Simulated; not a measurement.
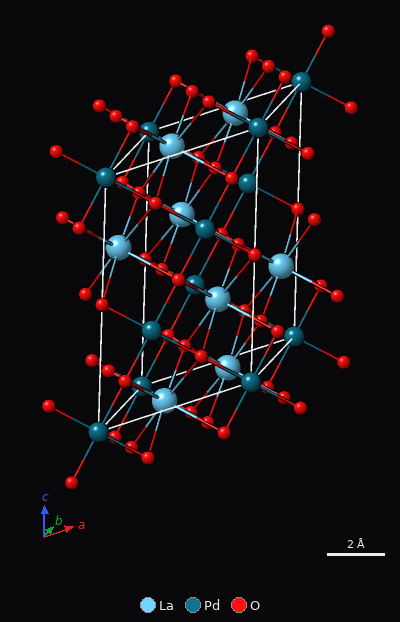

The input geometry (ball-and-stick view of the cell of the calculation, seen slightly off an axis; bonded neighbours outside the cell are drawn too). An atom can appear more than once, as a periodic image.

# Single-point calculation of La₂PdO₄

System: La₂PdO₄ (I4/mmm, 21 atoms in the cell).
Method: DFT PBE, scalar-relativistic, plane waves, PAW, no spin polarisation.

The structure derives from an entry of the Crystallography Open Database. It belongs to a series of runs on one base structure; here: the perfect crystal in a cell of 21 atoms.

### Output
```
Engine: dft, aarch64-unknown-linux-gnu
Pseudopotentials: kind: paw
Pseudopotential: La, paw, valence charge 11, recommended cutoff 420 eV (normal), La.paw
Pseudopotential: Pd, paw, valence charge 18, recommended cutoff 420 eV (normal), Pd.paw
Pseudopotential: O, paw, valence charge 6, recommended cutoff 420 eV (normal), O.paw
Functional definition: PBE
  parameter kappa = 0.804
  parameter beta = 0.06672455060314922
  exchange = pbe_x(kappa = kappa, mu = beta*pi^2/3)
  correlation = pbe_c(beta = beta)
Crystal: 21 atoms, lattice volume = 317.341 Å³
Basis set: ecut = 420 eV, 6213 PW (Γ), exchange–correlation on 80×96×128 points (8 copies of the dense FFT grid, shifted against one another)
Bands: 117, of which v1, the nominal top of the filled ones, is band 96 counted from 1 (95 counted from 0)
Symmetry: 24 space group operations
Space group: I4/mmm (ITA 139), of the structure as read, at distance tolerance 6.8e-5 Å
k-points: 18 of 64
Non-local potential: La, projectors of the file, l = 0: 3, l = 1: 2, l = 2: 2, l = 3: 3
Non-local potential: Pd, projectors of the file, l = 0: 2, l = 1: 2, l = 2: 2, l = 3: 1
Non-local potential: O, projectors of the file, l = 0: 2, l = 1: 2, l = 2: 1
PAW form: soft (Blöchl's): semilocal exchange-correlation on the pseudo side does not see the compensation charge
PAW one-centre angular grid: La, 590 points (default); XC on 64 Gauss nodes
PAW one-centre angular grid: Pd, 590 points (default); XC on 64 Gauss nodes
PAW one-centre angular grid: O, 110 points (default); XC on 64 Gauss nodes
Initial density: superposition of atomic densities (neutral atoms: chi_scale 0, normalization atom), corrected by the library's trained network
Initial wavefunctions: pseudopotential atomic-orbital guess
Functional: x = pbe(κ = 0.804, μ = 0.2195149727645171), c = pbe(β = 0.06672455060314922)
SCF iter   1: F=—  HF=-65252.451691 eV  |F-HF|=—  |Δ(HF+E_count)|=         —  Δρ=4.40e-3  dr2=2.78e-2  ethr=1.77e-3  ⟨swp⟩=7.7  Hψ=9002  notcnv=0  defer=66
preconditioner: auto → Resta (q_TF=auto, 2.509 Å⁻¹)  ε∞=6.4  [insulator: Δε(μ)=0.063 eV  Ē_g=11.226 eV  σ=0.050 eV  W_gap=0.59  n_scr=88 (ndim 8)  ℏωp=26.0 eV  f_vac=0.006  D(μ)=10.23/eV (n_scr^D=76)  ε∞_Penn≈6.4]
SCF iter   2: F=—  HF=-65252.449919 eV  |F-HF|=—  |Δ(HF+E_count)|=   1.77e-3  Δρ=2.35e-3  dr2=8.66e-3  ethr=1.45e-5  ⟨swp⟩=2.2  Hψ=3788  notcnv=0  defer=196
SCF iter   3: F=—  HF=-65252.449102 eV  |F-HF|=—  |Δ(HF+E_count)|=   8.17e-4  Δρ=2.74e-4  dr2=4.69e-4  ethr=4.51e-6  ⟨swp⟩=2.3  Hψ=3141  notcnv=0  defer=109
automatic band count: iteration 3 solves 111 bands in place of 117: the levels show a gap, and the empty bands left out lie too high to hold charge; the band table lists the bands solved (type scf.n_extra_bands for more)
SCF iter   4: F=—  HF=-65252.449028 eV  |F-HF|=—  |Δ(HF+E_count)|=   7.40e-5  Δρ=1.78e-4  dr2=1.01e-4  ethr=2.44e-7  ⟨swp⟩=2.0  Hψ=2784  notcnv=0  defer=109
SCF iter   5: F=—  HF=-65252.449000 eV  |F-HF|=—  |Δ(HF+E_count)|=   2.76e-5  Δρ=7.75e-5  dr2=2.69e-5  ethr=5.27e-8  ⟨swp⟩=2.0  Hψ=3308  notcnv=0  defer=109
SCF iter   6: F=—  HF=-65252.449238 eV  |F-HF|=—  |Δ(HF+E_count)|=   2.38e-4  Δρ=1.79e-5  dr2=1.26e-6  ethr=1.40e-8  ⟨swp⟩=2.1  Hψ=3431  notcnv=0  defer=112
SCF iter   7: F=—  HF=-65252.449239 eV  |F-HF|=—  |Δ(HF+E_count)|=   1.95e-7  Δρ=5.74e-6  dr2=1.05e-7  ethr=6.58e-10  ⟨swp⟩=2.0  Hψ=3027  notcnv=0  defer=112
SCF iter   8: F=-65252.449239 eV  HF=-65252.449239 eV  |F-HF|=1.81e-9  |Δ(HF+E_count)|=   2.73e-8  Δρ=1.30e-6  dr2=5.18e-9  ethr=5.21e-11  ⟨swp⟩=17.1  Hψ=10068  notcnv=0
SCF 1 converged in 8 iterations: F = -65252.449239 eV  dr2 = 5.18e-9
  greatest PAW one-centre occupation: 0.999 electrons in one spin orbital (limit 2), on the Pd atom at site 8 (counted from 0), in its partial waves of l = 0
```

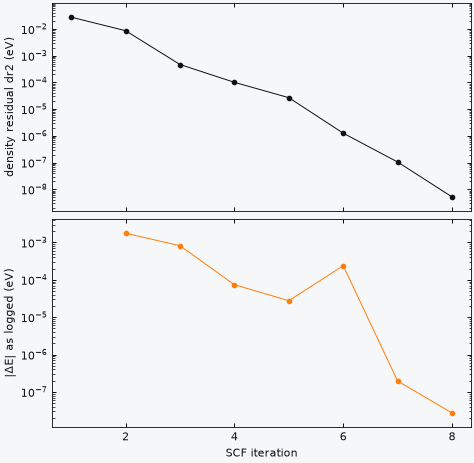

Convergence of the self-consistent field: density residual dr2 and size of the energy change against the SCF iteration. The residual falls at every step.

```
SCF converged after 8 iterations
Free energy (F): -65252.449239 eV
Harris-Foulkes:  -65252.449239 eV  (|F-HF|=1.81e-9)
Internal energy: -65252.436267 eV  (E = F + TS)
E sigma→0 (E₀):  -65252.442753 eV
Entropy (-TS):   -0.012972 eV (-0.618 meV/atom)
Fermi energy:    11.192729 eV
--- Per-component energies (eV) ---
  E_band       = -771.581982
  E_kinetic    = 4790.001640
  E_local      = -14057.778635  (includes V_loc(G=0)·N_el)
  E_nonlocal   = 1809.309624
  E_hartree    = 5569.963923
  E_xc         = -2230.961783
  E_vxc        = -2654.417720  (∫ρ·V_xc dr)
  E_paw        = -45647.390985  (= ΣΔE_a)
  E_vpaw       = -1798.651115  (= ΣTr[D̂ρ^β])
  E_aug_tail   = 0.029562  (compensation charges beyond the density's cutoff)
  E_ewald      = -15485.609613
  E_smearing   = -0.012972  (= −TS)
  E_closure    = 0.000000  (closes the sum)
  Σ components = -65252.449239   (vs F -65252.449239, Δ=0.00e0)
--- Forces (eV/Å), atoms counted from 1 ---
  atom   1  La    -0.00000000    -0.00000000    -0.00725219
  atom   2  La    -0.00000000    -0.00000000    -0.00725219
  atom   3  La    -0.00000000    -0.00000000    -0.00725219
  atom   4  La     0.00000000     0.00000000     0.00725219
  atom   5  La     0.00000000     0.00000000     0.00725219
  atom   6  La     0.00000000     0.00000000     0.00725219
  atom   7  Pd     0.00000000     0.00000000    -0.00000000
  atom   8  Pd    -0.00000000     0.00000000     0.00000000
  atom   9  Pd     0.00000000     0.00000000     0.00000000
  atom  10  O     -0.00000000    -0.00000000     0.00000000
  atom  11  O     -0.00000000    -0.00000000    -0.00000000
  atom  12  O      0.00000000    -0.00000000     0.00000000
  atom  13  O      0.00000000     0.00000000     0.00000000
  atom  14  O      0.00000000     0.00000000     0.00000000
  atom  15  O      0.00000000     0.00000000    -0.00000000
  atom  16  O     -0.00000000    -0.00000000     0.00000000
  atom  17  O     -0.00000000    -0.00000000     0.00000000
  atom  18  O     -0.00000000    -0.00000000     0.00000000
  atom  19  O      0.00000000     0.00000000    -0.00000000
  atom  20  O      0.00000000     0.00000000    -0.00000000
  atom  21  O      0.00000000     0.00000000    -0.00000000
  max |Σ_I F_I| component: 4.77e-18 eV/Å
--- Stress (GPa, compression-positive) ---
       -0.169056       0.065600       0.000000
        0.065600      -0.169056       0.000000
        0.000000       0.000000       0.086386
  P = ⅓ Tr σ = -0.0839 GPa (-0.839 kbar)
--- Band table (eV; the first three rows and the last of 18) ---
  k-point 0: bands = ["-73.2092", "-73.2092", "-73.2092", "-39.1908", "-39.1908", "-39.1908", "-39.1908", "-39.1887", "-39.1886", "-38.4374", "-38.4371", "-38.4371", "-19.2672", "-19.1269", "-19.1269", "-19.0481", "-19.0481", "-19.0430", "-7.1329", "-6.6626", "-6.6626", "-6.3503", "-6.3503", "-6.2676", "-6.2676", "-6.1749", "-6.1749", "-6.1001", "-5.9896", "-5.0046", "-3.2026", "-3.2026", "-3.0785", "-3.0784", "-2.9085", "-2.9085", "-2.7145", "-2.7144", "-2.7100", "-2.7100", "-2.6861", "-2.6861", "-2.6160", "-1.4593", "-1.4593", "-1.2419", "-1.1446", "-1.1446", "5.2261", "5.2261", "5.4499", "5.4499", "6.3216", "6.3216", "7.1175", "7.1175", "7.2147", "7.2193", "7.2929", "7.2929", "7.3233", "8.5067", "8.5121", "8.5457", "8.5457", "8.5731", "8.5732", "8.6905", "8.8485", "8.8485", "9.0375", "9.0376", "9.0629", "9.0629", "9.2150", "9.2196", "9.2286", "9.3294", "9.4669", "9.4669", "9.5923", "9.5923", "9.6282", "9.6282", "9.9619", "9.9619", "10.0796", "10.1613", "10.1614", "10.3968", "10.3968", "10.5903", "10.5903", "10.8799", "10.8799", "10.9056", "10.9056", "14.1003", "14.1003", "14.2316", "14.2990", "14.2990", "15.3405", "15.3602", "15.3602", "15.4895", "15.6010", "15.6010", "15.6721", "15.6721", "15.7147"]
  k-point 1: bands = ["-73.2092", "-73.2092", "-73.2092", "-39.1914", "-39.1913", "-39.1901", "-39.1900", "-39.1889", "-39.1888", "-38.4374", "-38.4372", "-38.4370", "-19.2548", "-19.1741", "-19.0921", "-19.0494", "-19.0463", "-19.0434", "-7.0684", "-6.7908", "-6.6040", "-6.5555", "-6.4622", "-6.1914", "-6.1514", "-6.1073", "-6.0627", "-6.0253", "-5.9776", "-5.2056", "-3.2197", "-3.1889", "-3.1271", "-3.1142", "-2.8495", "-2.8145", "-2.7139", "-2.7111", "-2.7091", "-2.6615", "-2.6524", "-2.6003", "-2.5961", "-1.8649", "-1.3190", "-1.2847", "-1.2031", "-0.9673", "4.8731", "4.9996", "5.7726", "6.0159", "6.0522", "6.8072", "7.0004", "7.0343", "7.1583", "7.1628", "7.2309", "7.3169", "7.4446", "8.1363", "8.1711", "8.4321", "8.5195", "8.6149", "8.6615", "8.7451", "8.7634", "8.8606", "8.8931", "8.9349", "8.9441", "9.1273", "9.2256", "9.2504", "9.2983", "9.3826", "9.4451", "9.5616", "9.5865", "9.6903", "9.8773", "9.9150", "9.9286", "9.9596", "10.0591", "10.2015", "10.2125", "10.2200", "10.4207", "10.4971", "10.5284", "10.7694", "10.9811", "11.0824", "11.1532", "13.0529", "13.9933", "14.4202", "14.7285", "14.8865", "15.1524", "15.4433", "15.5084", "15.5408", "15.5485", "15.5627", "15.6260", "15.6294", "15.6909"]
  k-point 2: bands = ["-73.2092", "-73.2092", "-73.2092", "-39.1916", "-39.1915", "-39.1894", "-39.1894", "-39.1893", "-39.1893", "-38.4373", "-38.4373", "-38.4370", "-19.2209", "-19.2209", "-19.0793", "-19.0499", "-19.0446", "-19.0446", "-6.8828", "-6.8828", "-6.8356", "-6.6255", "-6.2457", "-6.2457", "-6.1972", "-6.1265", "-6.1265", "-5.8545", "-5.6155", "-5.6155", "-3.3129", "-3.1805", "-3.1805", "-3.0487", "-2.9128", "-2.7125", "-2.7125", "-2.7088", "-2.5816", "-2.5816", "-2.5748", "-2.5748", "-2.3664", "-2.3664", "-1.3576", "-1.3576", "-1.1163", "-0.8955", "4.7515", "4.8355", "5.9080", "6.4294", "6.4294", "6.6113", "6.6113", "7.2068", "7.2162", "7.2571", "7.2571", "7.4752", "7.4752", "7.7240", "7.7240", "8.3991", "8.5471", "8.5590", "8.5590", "8.7126", "8.7126", "8.9739", "8.9739", "9.0305", "9.0305", "9.0309", "9.0309", "9.0311", "9.0311", "9.7291", "9.7870", "9.8830", "9.8830", "9.9026", "9.9026", "9.9097", "9.9682", "9.9682", "9.9983", "9.9991", "10.0281", "10.1025", "10.1025", "10.3291", "10.3291", "11.1376", "11.1553", "11.2394", "11.8936", "11.8936", "13.8722", "14.8051", "14.8051", "15.1999", "15.1999", "15.2041", "15.4756", "15.5029", "15.5883", "15.5883", "15.6059", "15.6840", "15.7354"]
  k-point 17: bands = ["-73.2092", "-73.2092", "-73.2092", "-39.1915", "-39.1915", "-39.1901", "-39.1900", "-39.1886", "-39.1886", "-38.4372", "-38.4372", "-38.4372", "-19.1500", "-19.1500", "-19.1424", "-19.0792", "-19.0704", "-19.0704", "-6.7086", "-6.7086", "-6.6015", "-6.4363", "-6.4268", "-6.4268", "-6.3787", "-6.1720", "-6.1720", "-5.9492", "-5.9492", "-5.7331", "-2.9530", "-2.9451", "-2.9451", "-2.8800", "-2.8533", "-2.8488", "-2.8169", "-2.8169", "-2.6717", "-2.6717", "-2.6639", "-2.6639", "-1.8426", "-1.8426", "-1.8036", "-1.4269", "-1.4269", "-1.1222", "4.9450", "4.9450", "5.7776", "6.0324", "6.7348", "6.7348", "6.8014", "6.9656", "6.9656", "7.4072", "7.4504", "7.4549", "7.4549", "8.1245", "8.1245", "8.3056", "8.3056", "8.6043", "8.7678", "8.8593", "8.8744", "8.8744", "8.9989", "9.0284", "9.0284", "9.0655", "9.0792", "9.0792", "9.2258", "9.2258", "9.2913", "9.2913", "9.5799", "9.6616", "9.6616", "9.7555", "9.7555", "9.8330", "10.0407", "10.0407", "10.2305", "10.4041", "10.5019", "10.5487", "10.8618", "10.8618", "11.0497", "11.0497", "12.2390", "12.2390", "13.0458", "14.8954", "14.8954", "15.1225", "15.2224", "15.2808", "15.2808", "15.4883", "15.5669", "15.5669", "15.6324", "15.6549", "15.6871"]
```

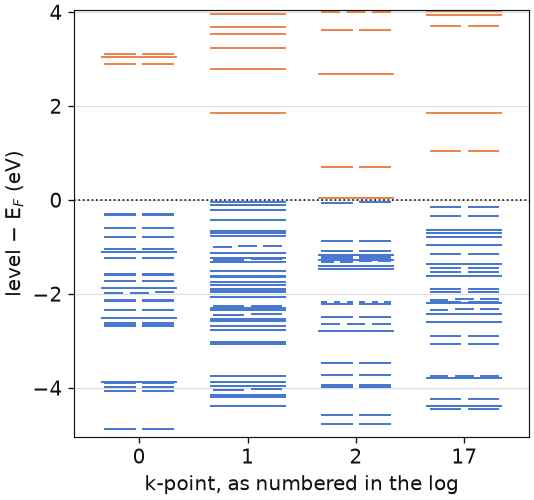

Kohn–Sham levels near the Fermi level (dotted) at the few k-points that the log prints; levels within 0.02 eV of each other stand side by side. The system is metallic on the full mesh.

This output came from the following input.

### The input
```yaml
crystal:
  lattice:
    - [-4.0876555079, -4.0876555079, 0.0]
    - [-2.0438277539, -2.0438277539, 6.3307766985]
    - [-8.1753110158, 4.0876555079, 0.0]
  atoms:
    - { symbol: La, position: [0.3180683651, 0.6971966031, 0.6666666667] }
    - { symbol: La, position: [0.9847350318, 0.6971966031, 0.3333333333] }
    - { symbol: La, position: [0.6514016984, 0.6971966031, 1.0] }
    - { symbol: La, position: [0.0152649682, 0.3028033969, 0.6666666667] }
    - { symbol: La, position: [0.6819316349, 0.3028033969, 0.3333333333] }
    - { symbol: La, position: [0.3485983016, 0.3028033969, 0.0] }
    - { symbol: Pd, position: [0.6666666667, 0.0, 0.6666666667] }
    - { symbol: Pd, position: [0.3333333333, 0.0, 0.3333333333] }
    - { symbol: Pd, position: [0.0, 0.0, 0.0] }
    - { symbol: O, position: [0.0, 0.0, 0.5] }
    - { symbol: O, position: [0.6666666667, 0.0, 0.1666666667] }
    - { symbol: O, position: [0.3333333333, 0.0, 0.8333333333] }
    - { symbol: O, position: [0.8333333333, 0.0, 0.8333333333] }
    - { symbol: O, position: [0.5, 0.0, 0.5] }
    - { symbol: O, position: [0.1666666667, 0.0, 0.1666666667] }
    - { symbol: O, position: [0.0833333333, 0.5, 0.8333333333] }
    - { symbol: O, position: [0.75, 0.5, 0.5] }
    - { symbol: O, position: [0.4166666667, 0.5, 0.1666666667] }
    - { symbol: O, position: [0.25, 0.5, 0.5] }
    - { symbol: O, position: [0.9166666667, 0.5, 0.1666666667] }
    - { symbol: O, position: [0.5833333333, 0.5, 0.8333333333] }
basis:
  ecutwfc: 420
  xc_grid: 2
kpoints:
  mp_grid: { grid: [4, 4, 4], shift: [0.0, 0.0, 0.0] }
hamiltonian:
  xc: pbe
scf:
  occupations: { method: gaussian, width: 0.05 }
output:
  forces: true
  stress: true
  eigenvalues: true
```

Command:
```bash
dft run input.yaml --threads 8 --pin off --max-ram 14336MiB --backend cpu --events-out ev --progress --plain --runs-dir out
```

### Key numbers

| quantity | value |
| --- | --- |
| outcome | converged |
| space group (tolerance 0.01 Å) | I4/mmm (139) |
| electrons treated | 192 |
| free energy | −65252.4492 eV |
| Fermi energy | 11.193 eV |
| gap on the k-point mesh | none (metallic) |
| pressure | −0.08 GPa |
| largest force (length of the vector) | 0.007 eV/Å |
| hardware | 8 threads of Arm Neoverse V1, 24 GiB of memory available, shared host |
| wall time | 8 s (CPU time 61 s) |
| peak memory | 2 GiB |
